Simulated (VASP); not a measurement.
**Lattice of Ba2CaTeO6 across functionals and dispersion corrections**

Which functional gives the lattice of Ba2CaTeO6 as experiment finds it, and is a dearer one worth its cost? The levels: LDA, PBEsol, r2SCAN, r2SCAN + rVV10, optB88-vdW, r2SCAN + D4 and BLYP + D3(BJ). LASPH is on for some levels and off for others; the table marks which. The start is a computed cell from the Materials Project.

Calculated with VASP 6.6.1; LDA; plane waves and PAW (Ba_sv, Ca_sv, Te, O), in the first sound run; inputs show where later runs differ.

The experiments to compare with:

“Crystal structures of the triple perovskites Ba2K2Te2O9 and Ba2KNaTe2O9, and redetermination of the double perovskite Ba2CaTeO6” (2018, pmc:6038633) reports for Ba2CaTeO6, cubic double perovskite (elpasolite type), by single-crystal X-ray diffraction (by-product crystal from melt in porcelain crucible, 293 K): lattice constant a 8.3536 ± 0.0014 Å.

## Step 1: The structure

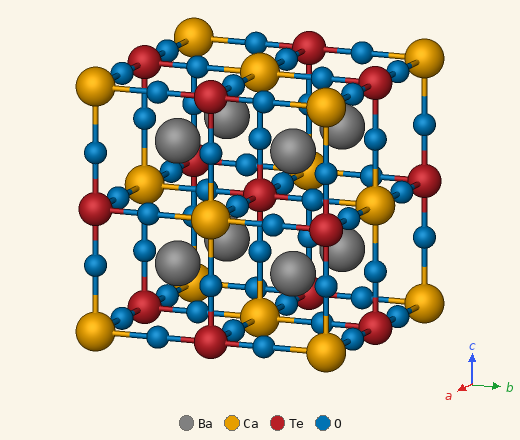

The cell as given, slightly off an axis (barium grey, calcium orange, tellurium red, oxygen blue). This picture shows the conventional cell, with its axes. Some periodic images of atoms are drawn too.

As a file:

```
Ba Ca Te O
1.0
     0.00000    4.25432    4.25432
     4.25432    0.00000    4.25432
     4.25432    4.25432    0.00000
Ba Ca Te O
2 1 1 6
Cartesian
  6.3815 6.3815 6.3815
  2.1272 2.1272 2.1272
  0.0000 0.0000 0.0000
  4.2543 4.2543 4.2543
  4.2543 6.2107 4.2543
  2.2979 4.2543 4.2543
  4.2543 4.2543 6.2107
  4.2543 4.2543 2.2979
  6.2107 4.2543 4.2543
  4.2543 2.2979 4.2543
```

## Step 2: Relaxation with LDA

The start need not lie at this functional's minimum. ISIF = 3 frees volume, shape and positions, and EDIFFG sets the threshold on forces and stress at which the search stops. LDA, the lowest rung, knows the local density alone.

Contents of INCAR:

```
SYSTEM = Ba2CaTeO6
PREC = Accurate
ENCUT = 560
EDIFF = 1E-06
NELM = 100
ISMEAR = -1
SIGMA = 0.05
LREAL = .FALSE.
ALGO = Normal
GGA = CA
NBANDS = 46
LORBIT = 11
LWAVE = .FALSE.
LCHARG = .FALSE.
KPAR = 8
IBRION = 2
NSW = 60
ISIF = 3
EDIFFG = -0.01
```

Contents of POSCAR:

```
Ba2CaTeO6
1.0
    0.0000000000      4.2543230000      4.2543230000
    4.2543230000      0.0000000000      4.2543230000
    4.2543230000      4.2543230000      0.0000000000
Ba Ca Te O
2 1 1 6
Direct
    0.7500000000      0.7500000000      0.7500000000
    0.2500000000      0.2500000000      0.2500000000
    0.0000000000      0.0000000000      0.0000000000
    0.5000000000      0.5000000000      0.5000000000
    0.7299290000      0.2700710000      0.7299290000
    0.7299290000      0.2700710000      0.2700710000
    0.7299290000      0.7299290000      0.2700710000
    0.2700710000      0.2700710000      0.7299290000
    0.2700710000      0.7299290000      0.7299290000
    0.2700710000      0.7299290000      0.2700710000
```

Contents of KPOINTS:

```
Automatic mesh
0
Gamma
5 5 5
0 0 0
```

Potentials, in the order of the species: Ba_sv, Ca_sv, Te and O (PBE family, release 64).

Launch:

```
> mpirun -np 8 vasp_std
```

The log of the run:

```text
[banner, memory and clock lines left out]
running    8 mpi-ranks, on    1 nodes
 distrk:  each k-point on    1 cores,    8 groups
 distr:  one band on    1 cores,    1 groups

 POSCAR found type information on POSCAR BaCaTeO
 POSCAR found :  4 types and      10 ions
|                                                                             |
|           W    W    AA    RRRRR   N    N  II  N    N   GGGG   !!!           |
|           W    W   A  A   R    R  NN   N  II  NN   N  G    G  !!!           |
|           W    W  A    A  R    R  N N  N  II  N N  N  G       !!!           |
|           W WW W  AAAAAA  RRRRR   N  N N  II  N  N N  G  GGG   !            |
|           WW  WW  A    A  R   R   N   NN  II  N   NN  G    G                |
|           W    W  A    A  R    R  N    N  II  N    N   GGGG   !!!           |
|                                                                             |
|     For optimal performance we recommend to set                             |
|       NCORE = 2 up to number-of-cores-per-socket                            |
|     NCORE specifies how many cores store one orbital (NPAR=cpu/NCORE).      |
|     This setting can greatly improve the performance of VASP for DFT.       |
|     The default, NCORE=1 might be grossly inefficient on modern             |
|     multi-core architectures or massively parallel machines. Do your        |
|     Unfortunately you need to use the default for GW and RPA                |
|     calculations (for HF NCORE is supported but not extensively tested      |
|     yet).                                                                   |
|                                                                             |

|                                                                             |
|               ----> ADVICE to this user running VASP <----                  |
|                                                                             |
|     You enforced a specific xc type in the INCAR file but a different       |
|     [... a line on the potential file left out ...]
|     I HOPE YOU KNOW WHAT YOU ARE DOING!                                     |
|                                                                             |

 LDA part: xc-table for (Slater(with rela. corr.)+CA(PZ))
 , standard interpolation
 POSCAR, INCAR and KPOINTS ok, starting setup
 FFT: planning ... GRIDC
 FFT: planning ... GRID_SOFT
 FFT: planning ... GRID
 WAVECAR not read
 entering main loop
       N       E                     dE             d eps       ncg     rms          rms(c)
DAV:   1     0.584140179177E+03    0.58414E+03   -0.38349E+04   920   0.158E+03
DAV:   2    -0.377303187437E+02   -0.62187E+03   -0.60491E+03  1264   0.355E+02
DAV:   3    -0.779685763086E+02   -0.40238E+02   -0.40009E+02  1090   0.970E+01
DAV:   4    -0.793895051201E+02   -0.14209E+01   -0.14183E+01  1528   0.148E+01
DAV:   5    -0.794046316164E+02   -0.15126E-01   -0.15120E-01  1158   0.159E+00    0.251E+01
DAV:   6    -0.702246448194E+02    0.91800E+01   -0.48208E+01  1012   0.287E+01    0.137E+01
DAV:   7    -0.700728384897E+02    0.15181E+00   -0.35131E+00  1170   0.880E+00    0.507E+00
DAV:   8    -0.699701171107E+02    0.10272E+00   -0.22628E-01  1164   0.256E+00    0.151E+00
DAV:   9    -0.699531343326E+02    0.16983E-01   -0.39348E-02  1354   0.896E-01    0.534E-01
DAV:  10    -0.699527065872E+02    0.42775E-03   -0.37083E-03  1254   0.295E-01    0.307E-01
DAV:  11    -0.699527224213E+02   -0.15834E-04   -0.46703E-04  1204   0.930E-02    0.183E-01
DAV:  12    -0.699527433221E+02   -0.20901E-04   -0.20730E-04  1188   0.813E-02    0.250E-02
DAV:  13    -0.699527375444E+02    0.57777E-05   -0.28673E-05  1118   0.295E-02    0.133E-02
DAV:  14    -0.699527377529E+02   -0.20846E-06   -0.19628E-06   912   0.637E-03
   1 F= -.69952738E+02 E0= -.69952738E+02  d E =-.699527E+02
 curvature:   0.00 expect dE= 0.000E+00 dE for cont linesearch  0.000E+00
 trial: gam= 0.00000 g(F)=  0.533E-02 g(S)=  0.789E+00 ort = 0.000E+00 (trialstep = 0.100E+01)
 search vector abs. value=  0.794E+00
 bond charge predicted
       N       E                     dE             d eps       ncg     rms          rms(c)
DAV:   1    -0.750758124127E+02   -0.51231E+01   -0.13339E+02   950   0.687E+01    0.202E+01
DAV:   2    -0.706313921233E+02    0.44444E+01   -0.16655E+01   988   0.199E+01    0.463E+00
DAV:   3    -0.700716210441E+02    0.55977E+00   -0.13231E+00  1186   0.742E+00    0.183E+00
DAV:   4    -0.699861050997E+02    0.85516E-01   -0.60022E-01  1444   0.361E+00    0.820E-01
DAV:   5    -0.699909497938E+02   -0.48447E-02   -0.35819E-02  1302   0.952E-01    0.647E-01
DAV:   6    -0.699986946884E+02   -0.77449E-02   -0.11182E-02  1428   0.652E-01    0.188E-01
DAV:   7    -0.699989627243E+02   -0.26804E-03   -0.30000E-03  1480   0.231E-01    0.425E-02
DAV:   8    -0.699989533951E+02    0.93292E-05   -0.13193E-04  1268   0.583E-02    0.175E-02
DAV:   9    -0.699989523068E+02    0.10883E-05   -0.10208E-05  1330   0.154E-02    0.766E-03
DAV:  10    -0.699989519872E+02    0.31960E-06   -0.64586E-07   664   0.470E-03
   2 F= -.69998952E+02 E0= -.69998952E+02  d E =-.462142E-01
[...]
3 F= -.70178238E+02 E0= -.70178238E+02  d E =-.225500E+00
[...]
4 F= -.70207378E+02 E0= -.70207378E+02  d E =-.291398E-01
 trial-energy change:   -0.029140  1 .order   -0.029034   -0.074011    0.015942
 step:   0.7475(harm=  0.7475)  dis= 0.01850  next Energy=   -70.208685 (dE=-0.304E-01)
 bond charge predicted
       N       E                     dE             d eps       ncg     rms          rms(c)
DAV:   1    -0.702111814373E+02   -0.38034E-02   -0.59553E-01   932   0.390E+00    0.472E-01
DAV:   2    -0.702091760210E+02    0.20054E-02   -0.19130E-02  1186   0.683E-01    0.153E-01
DAV:   3    -0.702088102134E+02    0.36581E-03   -0.10372E-03  1178   0.177E-01    0.555E-02
DAV:   4    -0.702087627111E+02    0.47502E-04   -0.38594E-04  1356   0.899E-02    0.231E-02
DAV:   5    -0.702087661367E+02   -0.34256E-05   -0.35560E-05  1238   0.264E-02    0.166E-02
DAV:   6    -0.702087677606E+02   -0.16238E-05   -0.30192E-06  1236   0.649E-03    0.107E-02
DAV:   7    -0.702087691209E+02   -0.13604E-05   -0.10545E-06   820   0.601E-03    0.243E-03
DAV:   8    -0.702087692325E+02   -0.11159E-06   -0.73799E-07   584   0.380E-03
   5 F= -.70208769E+02 E0= -.70208769E+02  d E =-.305313E-01
 curvature:  -0.41 expect dE=-0.108E-05 dE for cont linesearch -0.298E-06
 trial: gam=-0.00148 g(F)=  0.689E-07 g(S)=  0.257E-05 ort = 0.255E-03 (trialstep = 0.876E+00)
 search vector abs. value=  0.208E-05
 reached required accuracy - stopping structural energy minimisation
```

The job ended after 72 s (8 MPI ranks of Intel Xeon 6975P-C (Granite Rapids), shared host; peak memory 2.7 GiB; 9.5 min of CPU time).

The logs omit lines about the potential files and the build; timing stands in the text.

From OUTCAR (step 2):

```text
ion  position               nearest neighbor table
   1  0.750  0.750  0.750-   8 3.01   9 3.01  10 3.01   5 3.01   6 3.01   8 3.01   6 3.01   7 3.01
                            10 3.01   5 3.01   7 3.01   9 3.01   4 3.68   3 3.68   4 3.68   4 3.68
   2  0.250  0.250  0.250-   6 3.01   8 3.01  10 3.01   5 3.01   8 3.01   9 3.01   7 3.01   9 3.01
                            10 3.01   5 3.01   6 3.01   7 3.01   3 3.68   4 3.68   3 3.68   3 3.68
   3  0.000  0.000  0.000-   5 2.30   6 2.30   7 2.30   8 2.30   9 2.30  10 2.30   1 3.68   2 3.68
                             1 3.68   1 3.68   1 3.68   2 3.68   2 3.68   2 3.68
   4  0.500  0.500  0.500-   5 1.96   6 1.96   7 1.96   8 1.96   9 1.96  10 1.96   1 3.68   2 3.68
                             2 3.68   2 3.68   2 3.68   1 3.68   1 3.68   1 3.68
   5  0.730  0.270  0.730-   4 1.96   3 2.30   1 3.01   2 3.01   2 3.01   1 3.01
   6  0.730  0.270  0.270-   4 1.96   3 2.30   2 3.01   2 3.01   1 3.01   1 3.01
   7  0.730  0.730  0.270-   4 1.96   3 2.30   1 3.01   2 3.01   2 3.01   1 3.01
   8  0.270  0.270  0.730-   4 1.96   3 2.30   2 3.01   2 3.01   1 3.01   1 3.01
   9  0.270  0.730  0.730-   4 1.96   3 2.30   1 3.01   2 3.01   2 3.01   1 3.01
  10  0.270  0.730  0.270-   4 1.96   3 2.30   2 3.01   2 3.01   1 3.01   1 3.01

  LATTYP: Found a face centered cubic cell.
 ALAT       =     8.5086460000

 Subroutine GETGRP returns: Found 48 space group operations
 (whereof 48 operations were pure point group operations)

The static configuration has the point symmetry O_h .

 Found     10 irreducible k-points:

   k-points           NKPTS =     10   k-points in BZ     NKDIM =     10   number of bands    NBANDS=     46

   dimension x,y,z NGX =    48 NGY =   48 NGZ =   48
   dimension x,y,z NGXF=    96 NGYF=   96 NGZF=   96

   ENCUT  =  560.0 eV  41.16 Ry    6.42 a.u.  11.61 11.61 11.61*2*pi/ulx,y,z

   NELECT =      72.0000    total number of electrons

 k-points in reciprocal lattice and weights: Automatic mesh
   0.00000000  0.00000000  0.00000000       0.008
   0.20000000  0.00000000  0.00000000       0.064
   0.40000000  0.00000000  0.00000000       0.064
   0.20000000  0.20000000  0.00000000       0.048
   0.40000000  0.20000000  0.00000000       0.192
  -0.40000000  0.20000000  0.00000000       0.192
  -0.20000000  0.20000000  0.00000000       0.096
   0.40000000  0.40000000  0.00000000       0.048
  -0.40000000  0.40000000  0.00000000       0.096
  -0.40000000  0.40000000  0.20000000       0.192

 average (electrostatic) potential at core
       1 -33.7772       2 -33.7772       3 -42.1920       4 -91.4256       5 -69.8661
       6 -69.8661       7 -69.8661       8 -69.8661       9 -69.8661      10 -69.8661

 E-fermi :   4.2968

 k-point     1 :       0.0000    0.0000    0.0000
  band No.  band energies     occupation
    ...
     32       2.4099      2.00000
     33       2.4099      2.00000
     34       3.0983      2.00000
     35       3.0983      2.00000
     36       3.0983      2.00000
     37       6.5860      0.00000
     38       7.7544      0.00000
     39       7.7544      0.00000
     40       8.8293      0.00000
     41       8.8293      0.00000
    ...

 k-point     2 :       0.2000    0.0000    0.0000
  band No.  band energies     occupation
    ...
     32       2.3446      2.00000
     33       2.3446      2.00000
     34       2.9178      2.00000
     35       2.9178      2.00000
     36       3.0062      2.00000
     37       7.0391      0.00000
     38       8.2027      0.00000
     39       8.2027      0.00000
     40       8.8602      0.00000
     41       9.1150      0.00000
    ...

 k-point     3 :       0.4000    0.0000    0.0000
  band No.  band energies     occupation
    ...
     32       2.1603      2.00000
     33       2.2099      2.00000
     34       2.7261      2.00000
     35       2.7261      2.00000
     36       2.8148      2.00000
     37       7.7252      0.00000
     38       9.0574      0.00000
     39       9.0574      0.00000
     40       9.1460      0.00000
     41       9.5390      0.00000
    ...

  Total       -0.0133237     -0.0133237     -0.0133237     -0.0000000      0.0000000     -0.0000000
  in kB       -0.1484883     -0.1484883     -0.1484883     -0.0000000      0.0000000     -0.0000000
  external PRESSURE =      -0.1484883 kB  Pullay stress =       0.0000000 kB

  energy-cutoff  :      560.00
  volume of cell :      143.76
      direct lattice vectors                 reciprocal lattice vectors
    -0.000000000  4.157875044  4.157875044    -0.120253734  0.120253734  0.120253734
     4.157875044  0.000000000  4.157875044     0.120253734 -0.120253734  0.120253734
     4.157875044  4.157875044  0.000000000     0.120253734  0.120253734 -0.120253734

 POSITION                                       TOTAL-FORCE (eV/Angst)
 -----------------------------------------------------------------------------------
      6.23681      6.23681      6.23681        -0.000000      0.000000     -0.000000
      2.07894      2.07894      2.07894        -0.000000      0.000000     -0.000000
      0.00000      0.00000      0.00000        -0.000000      0.000000     -0.000000
      4.15788      4.15788      4.15788        -0.000000      0.000000     -0.000000
      4.15788      6.08496      4.15788        -0.000000      0.000488     -0.000000
      2.23079      4.15788      4.15788        -0.000488      0.000000     -0.000000
      4.15788      4.15788      6.08496        -0.000000      0.000000      0.000488
      4.15788      4.15788      2.23079        -0.000000      0.000000     -0.000488
      6.08496      4.15788      4.15788         0.000488      0.000000     -0.000000
      4.15788      2.23079      4.15788        -0.000000     -0.000488     -0.000000
 -----------------------------------------------------------------------------------
    total drift:                               -0.000000     -0.000000     -0.000000

  FREE ENERGIE OF THE ION-ELECTRON SYSTEM (eV)
  ---------------------------------------------------
  free  energy   TOTEN  =       -70.2087692325 eV

  energy  without entropy=      -70.2087692325  energy(sigma->0) =      -70.20876923

 reached required accuracy - stopping structural energy minimisation

 total charge
# of ion       s       p       d       tot
------------------------------------------
    1        1.996   5.602   0.276   7.874
    2        1.996   5.602   0.276   7.874
    3        2.042   5.892   0.363   8.297
    4        1.198   1.620   0.550   3.368
    5        1.553   3.462   0.000   5.015
    6        1.553   3.462   0.000   5.015
    7        1.553   3.462   0.000   5.015
    8        1.553   3.462   0.000   5.015
    9        1.553   3.462   0.000   5.015
   10        1.553   3.462   0.000   5.015
--------------------------------------------------
tot         16.547  39.492   1.464  57.502

[... 3 further parts left out ...]
```

CONTCAR:

```
Ba2CaTeO6
   1.00000000000000
    -0.0000000000000000    4.1578750435422869    4.1578750435422869
     4.1578750435422869    0.0000000000000000    4.1578750435422869
     4.1578750435422869    4.1578750435422869    0.0000000000000000
  Ba              Ca              Te              O
     2     1     1     6
Direct
     0.7500000000000000    0.7500000000000000    0.7500000000000000
     0.2500000000000000    0.2500000000000000    0.2500000000000000
     0.0000000000000000    0.0000000000000000    0.0000000000000000
     0.5000000000000000    0.5000000000000000    0.5000000000000000
     0.7317393010109888    0.2682606989890112    0.7317393010109888
     0.7317393010109888    0.2682606989890112    0.2682606989890112
     0.7317393010109888    0.7317393010109888    0.2682606989890112
     0.2682606989890112    0.2682606989890112    0.7317393010109888
     0.2682606989890112    0.7317393010109888    0.7317393010109888
     0.2682606989890112    0.7317393010109888    0.2682606989890112
```

The gap is read on the k-mesh alone, so it is an upper bound where the band edges lie off the mesh. Harder data sets than Ba_sv exist (the GW ones), and pressures, volumes and forces can shift noticeably with them. The PAW data sets were made with PBE, though LDA sets exist; this is a small mismatch. The run keeps the 48 symmetry operations of its start, so it cannot find a distortion of lower symmetry.

Relaxation path:

```
step  energy less that of the first step (eV)  largest force (eV/Å)  pressure (GPa)  volume (Å³)
   1                                   0.0000                0.1356           -7.68       154.00
   2                                  -0.0462                1.2346            8.03       138.12
   3                                  -0.2255                0.5257           -0.28       145.24
   4                                  -0.2546                0.1123            0.07       143.44
   5                                  -0.2560                0.0005           -0.01       143.76
```

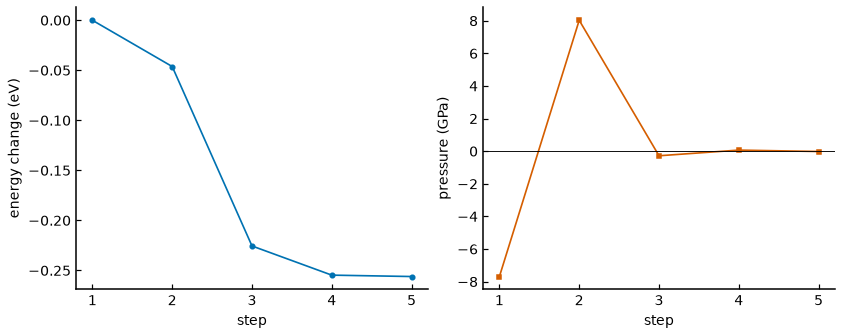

Energy and pressure along the relaxation.

```csv
"conventional cell, symmetrised",before,after,change
a (Å),8.509,8.316,-2.3 %
b (Å),8.509,8.316,-2.3 %
c (Å),8.509,8.316,-2.3 %
volume (Å³/atom),15.40,14.38,-6.6 %
```

The atoms that moved most (Å, as changes of fractional coordinates times the final cell):

| atom | dx | dy | dz | length |
| --- | --- | --- | --- | --- |
| O6 | -0.015 | 0.000 | 0.000 | 0.015 |
| O8 | 0.000 | 0.000 | -0.015 | 0.015 |
| O10 | 0.000 | -0.015 | 0.000 | 0.015 |
| O5 | 0.000 | 0.015 | 0.000 | 0.015 |
| O7 | 0.000 | 0.000 | 0.015 | 0.015 |
| O9 | 0.015 | 0.000 | 0.000 | 0.015 |

Final coordinates:

```xyz
10
Lattice="0.0000 4.1579 4.1579 4.1579 0.0000 4.1579 4.1579 4.1579 0.0000" Properties=species:S:1:pos:R:3 pbc="T T T"
Ba    6.2368    6.2368    6.2368
Ba    2.0789    2.0789    2.0789
Ca    0.0000    0.0000    0.0000
Te    4.1579    4.1579    4.1579
O     4.1579    6.0850    4.1579
O     2.2308    4.1579    4.1579
O     4.1579    4.1579    6.0850
O     4.1579    4.1579    2.2308
O     6.0850    4.1579    4.1579
O     4.1579    2.2308    4.1579
```

This step gave:

```
electrons                       : 72
bands                           : 46
irreducible k-points            : 10
symmetry operations             : 48
free energy (TOTEN)             : -70.2088 eV
Fermi energy                    : 4.297 eV
pressure                        : -0.01485 GPa
metallic                        : no
valence top at k                : 0, 0, 0
conduction bottom at k          : 0, 0, 0
least direct gap at k           : 0, 0, 0
SCF cycles over all ionic steps : 50
gap on the k-mesh               : 3.488 eV
least direct gap on the k-mesh  : 3.488 eV
```

It ends with forces under 0.001 eV/Å and a pressure of -0.01 GPa. The conventional cell has a = 8.316 Å.

(Continued in part 2 of 3.)

[Lines on the potential files, build, host, timing and source positions are cut from VASP's logs without a mark.]

[Logs are printed without paths, hosts, clocks, repeated set-up lines and the standing remarks that a program may print on its own settings, such as how far it seeks lower states.]

[Hosts, paths, dates, database ids (printed as entryN), source tags and the programs' standing remarks are cut or masked in the printed files.]

[A measured line is paired with the nearest computed mode of its activity, which favours agreement.]

[In band tables of VASP the shares of atoms and orbitals are scaled to a sum of 1 inside the atoms' spheres.]
